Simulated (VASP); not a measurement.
# CaS (Oldhamite): exact exchange and RPA correlation, part 5 of 5

How do cheaper functionals compare with the RPA for CaS (Oldhamite), and at what cost? The scan starts from a database cell, scaled to the smallest volume of the series. The cell is of the rock-salt type, one of the forms listed for this formula. The start is a cell from a database of measured crystal structures.

VASP 6.6.1, plane waves and PAW; the level of theory is named at each step.

So far. Step 24 (Orbitals for comparison: HSE06, volume ratio 1.03): The run ends at a pressure of -1.05 GPa. Step 25 (Comparison: HSE06, volume ratio 1.03): Its energy is -8.7750 eV an atom, on a zero of its own.

The database entry behind the starting cell differs from later determinations by our own check (0.1 to 0.3 % short, probably kX units), so it need not match the best structure at ambient conditions.

### Step 26. Orbitals, volume ratio 1.06

This step: PBE; plane waves and PAW (Ca_sv_GW, S_GW) (VASP 6.6.1).

The same chain follows at a volume ratio of 1.06.

INCAR

```
SYSTEM = CaS
PREC = Accurate
ENCUT = 380
EDIFF = 1E-08
NELM = 100
ISMEAR = 0
SIGMA = 0.05
LREAL = .FALSE.
ALGO = Normal
GGA = PE
NBANDS = 14
LORBIT = 11
LWAVE = .TRUE.
LCHARG = .FALSE.
KPAR = 8
```

POSCAR

```
CaS
1.0
    0.0000000000      2.8987592541      2.8987592541
    2.8987592541      0.0000000000      2.8987592541
    2.8987592541      2.8987592541      0.0000000000
Ca S
1 1
Direct
    0.0000000000      0.0000000000      0.0000000000
    0.5000000000      0.5000000000      0.5000000000
```

KPOINTS

```
Automatic mesh
0
Gamma
4 4 4
0 0 0
```

PAW data sets: Ca_sv_GW and S_GW (PBE family, release 64).

Started as:

```sh
$ mpirun -np 8 vasp_std
```

Output:

```text
[... set-up lines as in an earlier step ...]
 entering main loop
       N       E                     dE             d eps       ncg     rms          rms(c)
DAV:   1     0.124044807708E+03    0.12404E+03   -0.55304E+03   224   0.805E+02
DAV:   2    -0.523745967394E+01   -0.12928E+03   -0.11598E+03   328   0.354E+02
DAV:   3    -0.169622058106E+02   -0.11725E+02   -0.11593E+02   364   0.100E+02
DAV:   4    -0.171822064410E+02   -0.22000E+00   -0.21970E+00   326   0.123E+01
[...]
DAV:  14    -0.152795172855E+02   -0.28815E-06   -0.10948E-06   266   0.696E-03    0.116E-02
DAV:  15    -0.152795172402E+02    0.45281E-07   -0.53872E-08   358   0.252E-03    0.244E-03
DAV:  16    -0.152795172326E+02    0.75747E-08   -0.34805E-09   172   0.412E-04
   1 F= -.15279517E+02 E0= -.15279517E+02  d E =-.297685E-20
 writing wavefunctions
```

Elapsed: 2.8 s, on 8 MPI ranks of AMD EPYC 7R43, shared host; peak memory 1.1 GiB; 17 s of CPU time.

From OUTCAR (step 26):

```text
  Total       -0.7636362     -0.7636362     -0.7636362     -0.0000000      0.0000000     -0.0000000
  in kB      -25.1148521    -25.1148521    -25.1148521     -0.0000000      0.0000000     -0.0000000
  external PRESSURE =     -25.1148521 kB  Pullay stress =       0.0000000 kB

 POSITION                                       TOTAL-FORCE (eV/Angst)
 -----------------------------------------------------------------------------------
      0.00000      0.00000      0.00000         0.000000     -0.000000      0.000000
      2.89876      2.89876      2.89876        -0.000000      0.000000     -0.000000
 -----------------------------------------------------------------------------------
    total drift:                                0.000000      0.000000      0.000000

  FREE ENERGIE OF THE ION-ELECTRON SYSTEM (eV)
  ---------------------------------------------------
  free  energy   TOTEN  =       -15.2795172326 eV

  energy  without entropy=      -15.2795172326  energy(sigma->0) =      -15.27951723

[... 1 part as in an earlier step ...]

[... 2 further parts left out ...]
[key lines of the parts left out:]
E-fermi :   3.9930
```

The run ends at a pressure of -2.51 GPa.

### Step 27. Exact exchange, volume ratio 1.06

This step: Hartree-Fock energy on PBE orbitals; plane waves and PAW (Ca_sv_GW, S_GW) (VASP 6.6.1).

Exact exchange at this point.

INCAR

```
SYSTEM = CaS
PREC = Accurate
ENCUT = 380
ISMEAR = 0
SIGMA = 0.05
LREAL = .FALSE.
GGA = PE
NBANDS = 14
ALGO = Eigenval
NELM = 1
LHFCALC = .TRUE.
AEXX = 1
ALDAC = 0
AGGAC = 0
PRECFOCK = Normal
LWAVE = .FALSE.
LCHARG = .FALSE.
```

POSCAR is that of step 26.

KPOINTS is that of step 26.

The WAVECAR or CHGCAR of an earlier step is read.

Started as:

```sh
$ mpirun -np 8 vasp_std
```

Output:

```text
[... set-up lines as in an earlier step ...]
 entering main loop
       N       E                     dE             d eps       ncg     rms          rms(c)
EIG:   1    -0.264576722629E+02   -0.26458E+02    0.00000E+00     0   0.000E+00
   1 F= -.26457672E+02 E0= -.26457672E+02  d E =-.602883E-18
```

It took 5.6 s on 8 MPI ranks; peak memory 0.74 GiB; 40 s of CPU time.

Parts of OUTCAR (step 27):

```text
 POSITION                                       TOTAL-FORCE (eV/Angst)
 -----------------------------------------------------------------------------------
      0.00000      0.00000      0.00000        -0.000000      0.000000     -0.000000
      2.89876      2.89876      2.89876         0.000000     -0.000000      0.000000
 -----------------------------------------------------------------------------------
    total drift:                                0.000000      0.000001     -0.000000

  FREE ENERGIE OF THE ION-ELECTRON SYSTEM (eV)
  ---------------------------------------------------
  free  energy   TOTEN  =       -26.4576722629 eV

  energy  without entropy=      -26.4576722629  energy(sigma->0) =      -26.45767226

[... 2 parts as in an earlier step ...]

[... 1 further part left out ...]
[key lines of the parts left out:]
E-fermi :   3.9714
```

The Hartree-Fock energy on these orbitals is -13.2288 eV an atom.

### Step 28. Empty bands, volume ratio 1.06

This step: PBE; plane waves and PAW (Ca_sv_GW, S_GW) (VASP 6.6.1).

The empty bands are made again, for the run that follows.

INCAR

```
SYSTEM = CaS
PREC = Accurate
ENCUT = 380
ISMEAR = 0
SIGMA = 0.05
LREAL = .FALSE.
GGA = PE
NBANDS = 864
ALGO = Exact
NELM = 1
LWAVE = .TRUE.
LCHARG = .FALSE.
LOPTICS = .TRUE.
NEDOS = 1000
CSHIFT = 0.1
```

POSCAR is that of step 27.

KPOINTS is that of step 27.

Started as:

```sh
$ mpirun -np 8 vasp_std
```

Output:

```text
[banner, memory and clock lines left out]
running    8 mpi-ranks, on    1 nodes
[...]
[... a notice as in an earlier step ...]

 LDA part: xc-table for (Slater+PW92), standard interpolation
 found WAVECAR, reading the header
  number of bands has changed, file:    14 present:   864
  trying to continue reading WAVECAR, but it might fail
 POSCAR, INCAR and KPOINTS ok, starting setup
[...]
reading WAVECAR
 random initialization beyond band           14
 the WAVECAR file was read successfully
 initial charge from wavefunction
 entering main loop
       N       E                     dE             d eps       ncg     rms          rms(c)
DIA:   1    -0.152795172441E+02   -0.15280E+02    0.00000E+00     0   0.000E+00
   1 F= -.15279517E+02 E0= -.15279517E+02  d E =-.300586E-18
 writing wavefunctions
 optical routines
 imaginary and real dielectric function
 recalculating local potential from charge density
 direction            1
 direction            2
 direction            3
```

Wall time 5.4 s (8 MPI ranks); peak memory 0.96 GiB; 39 s of CPU time.

Parts of OUTCAR (step 28):

```text
  Total       -0.7634380     -0.7634380     -0.7634380      0.0000000      0.0000000      0.0000000
  in kB      -25.1083352    -25.1083352    -25.1083352      0.0000000      0.0000000      0.0000000
  external PRESSURE =     -25.1083352 kB  Pullay stress =       0.0000000 kB

 POSITION                                       TOTAL-FORCE (eV/Angst)
 -----------------------------------------------------------------------------------
      0.00000      0.00000      0.00000         0.000000      0.000000      0.000000
      2.89876      2.89876      2.89876        -0.000000     -0.000000     -0.000000
 -----------------------------------------------------------------------------------
    total drift:                                0.000000      0.000000      0.000000

  FREE ENERGIE OF THE ION-ELECTRON SYSTEM (eV)
  ---------------------------------------------------
  free  energy   TOTEN  =       -15.2795172441 eV

  energy  without entropy=      -15.2795172441  energy(sigma->0) =      -15.27951724

[... 1 part as in an earlier step ...]

[... 2 further parts left out ...]
[key lines of the parts left out:]
E-fermi :   3.9743
```

WAVECAR now holds 864 bands for 16 electrons.

### Step 29. RPA correlation, volume ratio 1.06

This step: RPA correlation on PBE orbitals; plane waves and PAW (Ca_sv_GW, S_GW) (VASP 6.6.1).

RPA correlation at this point.

INCAR

```
SYSTEM = CaS
PREC = Accurate
ENCUT = 380
ISMEAR = 0
SIGMA = 0.05
LREAL = .FALSE.
GGA = PE
NBANDS = 864
ALGO = ACFDT
ENCUTGW = 200
NOMEGA = 12
PRECFOCK = Fast
LWAVE = .FALSE.
LCHARG = .FALSE.
```

POSCAR is that of step 28.

KPOINTS is that of step 28.

Started as:

```sh
$ mpirun -np 8 vasp_std
```

Output:

```text
[banner, memory and clock lines left out]
running    8 mpi-ranks, on    1 nodes
[...]
[... a notice as in an earlier step ...]

 LDA part: xc-table for (Slater+PW92), standard interpolation
 found WAVECAR, reading the header
 POSCAR, INCAR and KPOINTS ok, starting setup
[...]
reading WAVECAR
 the WAVECAR file was read successfully
 initial charge from wavefunction
 available memory per node:     96.99 GB, setting MAXMEM to     99315

 The Fermi energy was updated, please check that it is located mid-gap
 values below the HOMO (VB) or above the LUMO (CB) will cause erroneous energies
 E-fermi :   4.9070

 the WAVEDER file was read successfully
 set NWRITE>2 for more details about minimax calculation
 number of imaginary grid points requested:      12
 number of distinct grids requested:  1
 quadrature errors minimized for energies in [ 0.247E+01, 0.411E+03 ]
 bosonic grid (T=0, re) determined with error: 0.1267E-07
 bosonic grid (re): 0.1267E-07
[...]
NQ=   2    0.2500    0.0000    0.0000,
|.........|.........|.........|.........
 performed      10228000 updates of chi_q(r,r)
 total number of BLAS operations       8439.59 Gflops
NQ=   3    0.5000    0.0000    0.0000,
|.........|.........|.........|.........
 performed      15342000 updates of chi_q(r,r)
 total number of BLAS operations      12171.01 Gflops
NQ=   4    0.2500    0.2500    0.0000,
|.........|.........|.........|.........
 performed      20456000 updates of chi_q(r,r)
 total number of BLAS operations      16128.15 Gflops
NQ=   5    0.5000    0.2500    0.0000,
|.........|.........|.........|.........
 performed      25570000 updates of chi_q(r,r)
 total number of BLAS operations      20187.73 Gflops
NQ=   6   -0.2500    0.2500    0.0000,
|.........|.........|.........|.........
 performed      30684000 updates of chi_q(r,r)
 total number of BLAS operations      24247.31 Gflops
NQ=   7    0.5000    0.5000    0.0000,
|.........|.........|.........|.........
 performed      35798000 updates of chi_q(r,r)
 total number of BLAS operations      27978.73 Gflops
NQ=   8   -0.2500    0.5000    0.2500,
|.........|.........|.........|.........
 performed      40912000 updates of chi_q(r,r)
 total number of BLAS operations      31859.89 Gflops
 entering main loop
```

Run time: 2.5 min. Hardware: 8 MPI ranks; peak memory 1.9 GiB; 20 min of CPU time.

From OUTCAR (step 29):

```text
      cutoff energy     smooth cutoff   RPA   correlation   Hartree contr. to MP2
---------------------------------------------------------------------------------
            200.000           160.000      -20.2399620673      -29.8449301216
            190.476           152.381      -20.0221836229      -29.5878695768
            181.406           145.125      -19.7969576328      -29.3193631312
            172.768           138.214      -19.5589405169      -29.0327185860
            164.541           131.632      -19.3124800983      -28.7329179520
            156.705           125.364      -19.0574514549      -28.4194394137
            149.243           119.394      -18.7891533703      -28.0863671369
            142.136           113.709      -18.5149562889      -27.7426659345
  linear regression

[... 2 parts as in an earlier step ...]

[... 2 further parts left out ...]
[key lines of the parts left out:]
E-fermi :   4.9070
```

Extrapolated by the program to an infinite response cutoff, the correlation energy is -11.395 eV an atom, +26 meV against the point before. With exact exchange the total is -24.6243 eV an atom.

### Step 30. Orbitals for comparison: HSE06, volume ratio 1.06

This step: PBE; plane waves and PAW (Ca_sv_GW, S_GW) (VASP 6.6.1).

Starting orbitals, as before.

INCAR

```
SYSTEM = CaS
PREC = Accurate
ENCUT = 380
EDIFF = 1E-05
NELM = 100
ISMEAR = 0
SIGMA = 0.05
LREAL = .FALSE.
ALGO = Normal
GGA = PE
NBANDS = 14
LORBIT = 11
LWAVE = .TRUE.
LCHARG = .FALSE.
KPAR = 8
```

POSCAR is that of step 29.

KPOINTS is that of step 29.

Started as:

```sh
$ mpirun -np 8 vasp_std
```

Output:

```text
[... set-up lines as in an earlier step ...]
 entering main loop
       N       E                     dE             d eps       ncg     rms          rms(c)
[... 12 cycles as in an earlier step ...]
DAV:  13    -0.152795167716E+02    0.73337E-05   -0.26763E-05   310   0.498E-02
   1 F= -.15279517E+02 E0= -.15279517E+02  d E =-.277869E-20
 writing wavefunctions
```

The job ended after 2.4 s (8 MPI ranks; peak memory 1 GiB; 14 s of CPU time).

OUTCAR, selected parts (step 30):

```text
  Total       -0.7588815     -0.7588815     -0.7588815      0.0000000      0.0000000     -0.0000000
  in kB      -24.9584781    -24.9584781    -24.9584781      0.0000000      0.0000000     -0.0000000
  external PRESSURE =     -24.9584781 kB  Pullay stress =       0.0000000 kB

  FREE ENERGIE OF THE ION-ELECTRON SYSTEM (eV)
  ---------------------------------------------------
  free  energy   TOTEN  =       -15.2795167716 eV

  energy  without entropy=      -15.2795167716  energy(sigma->0) =      -15.27951677

[... 3 parts as in an earlier step ...]

[... 1 further part left out ...]
[key lines of the parts left out:]
E-fermi :   3.9932
```

The run ends at a pressure of -2.50 GPa.

### Step 31. Comparison: HSE06, volume ratio 1.06

This step: HSE06; plane waves and PAW (Ca_sv_GW, S_GW) (VASP 6.6.1).

The comparison at this point.

INCAR

```
SYSTEM = CaS
PREC = Accurate
ENCUT = 380
EDIFF = 1E-06
NELM = 100
ISMEAR = 0
SIGMA = 0.05
LREAL = .FALSE.
ALGO = Normal
LHFCALC = .TRUE.
AEXX = 0.25
GGA = PE
HFSCREEN = 0.2
LASPH = .TRUE.
NBANDS = 14
PRECFOCK = Fast
LWAVE = .FALSE.
LCHARG = .FALSE.
KPAR = 8
```

POSCAR is that of step 30.

KPOINTS is that of step 30.

The WAVECAR or CHGCAR of an earlier step is read.

Started as:

```sh
$ mpirun -np 8 vasp_std
```

Output:

```text
[... set-up lines as in an earlier step ...]
 entering main loop
       N       E                     dE             d eps       ncg     rms          rms(c)
DAV:   1    -0.175325285139E+02   -0.17533E+02   -0.20756E-01   346   0.780E+00    0.742E-01
DAV:   2    -0.175332886353E+02   -0.76012E-03   -0.19195E-02   330   0.111E+00    0.533E-01
DAV:   3    -0.175321108628E+02    0.11778E-02   -0.23011E-03   350   0.476E-01    0.318E-01
DAV:   4    -0.175318989007E+02    0.21196E-03   -0.40099E-04   366   0.199E-01    0.179E-01
DAV:   5    -0.175318147569E+02    0.84144E-04   -0.51825E-05   364   0.654E-02    0.974E-02
DAV:   6    -0.175317841573E+02    0.30600E-04   -0.18764E-05   342   0.325E-02    0.594E-02
DAV:   7    -0.175317747666E+02    0.93908E-05   -0.66534E-06   360   0.204E-02    0.345E-02
DAV:   8    -0.175317718009E+02    0.29657E-05   -0.17729E-06   254   0.130E-02    0.196E-02
DAV:   9    -0.175317708181E+02    0.98281E-06   -0.71424E-07   208   0.102E-02
   1 F= -.17531771E+02 E0= -.17531771E+02  d E =-.784738E-28
```

Elapsed: 22 s, on 8 MPI ranks; peak memory 1.7 GiB.

Parts of OUTCAR (step 31):

```text
 POSITION                                       TOTAL-FORCE (eV/Angst)
 -----------------------------------------------------------------------------------
      0.00000      0.00000      0.00000        -0.000000     -0.000000      0.000000
      2.89876      2.89876      2.89876         0.000000      0.000000     -0.000000
 -----------------------------------------------------------------------------------
    total drift:                               -0.000011     -0.000007     -0.000004

  FREE ENERGIE OF THE ION-ELECTRON SYSTEM (eV)
  ---------------------------------------------------
  free  energy   TOTEN  =       -17.5317708181 eV

  energy  without entropy=      -17.5317708181  energy(sigma->0) =      -17.53177082

[... 2 parts as in an earlier step ...]

[... 1 further part left out ...]
[key lines of the parts left out:]
E-fermi :   3.4066
```

Its energy is -8.7659 eV an atom, on a zero of its own.

### Step 32. Summary

This step: exact exchange and RPA correlation on PBE orbitals, beside HSE06; plane waves and PAW (VASP 6.6.1).

This step runs nothing: it gathers the runs above.

Numbers from this step:

```
equilibrium volume, EXX+RPA : 22.97 Å³/atom
bulk modulus                : 63.34 GPa
```

Energy above the lowest point against volume; values in meV/atom:

```tsv
volume (Å³/atom)	PBE	EXX	EXX+RPA	HSE06
21.60	24.2	112	15.1	20.6
22.29	7.57	67.2	3.43	5.66
22.98	0	34.6	0	0
23.67	0.243	12.6	3.69	2.32
24.36	7.38	0	16.7	11.4
```

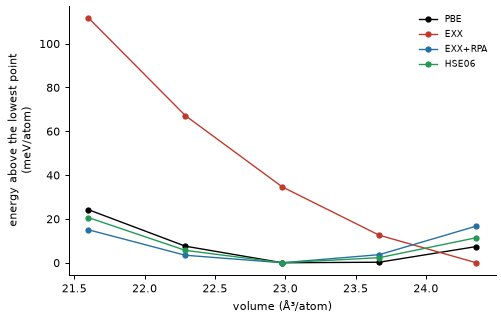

Energy above the lowest point against volume.

Cost is wall time times ranks on a shared host; the EXX and RPA rows hold the orbitals run too, the hybrid row not its starting run, and runs of a few seconds are mostly start-up. Fits of the equation of state:

```tsv
level	V0 (Å³/atom)	B0 (GPa)	fit error (meV/atom)	minimum inside the series	cost a point (core minutes)
PBE	23.29	57.89	0.01124	yes	0.39
EXX	25.09	62.02	0.01975	no	1.15
EXX+RPA	22.97	63.34	0.1937	yes	18.96
HSE06	23.11	60.05	0.004548	yes	2.5
```

### Step 33. Outcome

- PBE: V0 23.29 Å³/atom, B0 57.9 GPa
- EXX: V0 25.09 Å³/atom, B0 62.0 GPa (outside the series)
- EXX+RPA: V0 22.97 Å³/atom, B0 63.3 GPa
- HSE06: V0 23.11 Å³/atom, B0 60.0 GPa

What this shows: Exact exchange with RPA correlation puts the minimum at 22.97 Å³ an atom, with a bulk modulus of 63.3 GPa. PBE puts the volume 1.4 % above EXX+RPA, at roughly 1/49 of its cost. HSE06 puts the volume 0.58 % above EXX+RPA, at roughly 1/8 of its cost. Mesh, ENCUT and response cutoff weren't varied, and the extrapolation in the response cutoff changes with the volume, so small differences in volume between the levels aren't resolved. Exact exchange and correlation are taken on one coarse mesh and aren't self-consistent; the correlation energy is extrapolated in the response cutoff by the program, which at the first volume adds -1282 meV an atom to the value at the highest cutoff and varies with the volume; a small fit error says nothing about that part. NBANDS follows the largest plane-wave count of any k point, which rises in steps with the volume. The cheaper functionals share the mesh, and the fits are third-order Birch-Murnaghan curves. Not tabulated here, as repeats of values shown or as unfit to read for their mesh, reference level or band range: eps2 curves (empty bands); eps1 curves and static values (empty bands); gaps (empty bands).

[Lines on the potential files, build, host, timing and source positions are cut from VASP's logs without a mark.]

[Logs are printed without paths, hosts, clocks, repeated set-up lines and the standing remarks that a program may print on its own settings, such as how far it seeks lower states.]

[Hosts, paths, dates, database ids (printed as entryN), source tags and the programs' standing remarks are cut or masked in the printed files.]

[Pressures printed for these runs are not shown converged in the cutoff: they can be off by several GPa and have the wrong sign.]
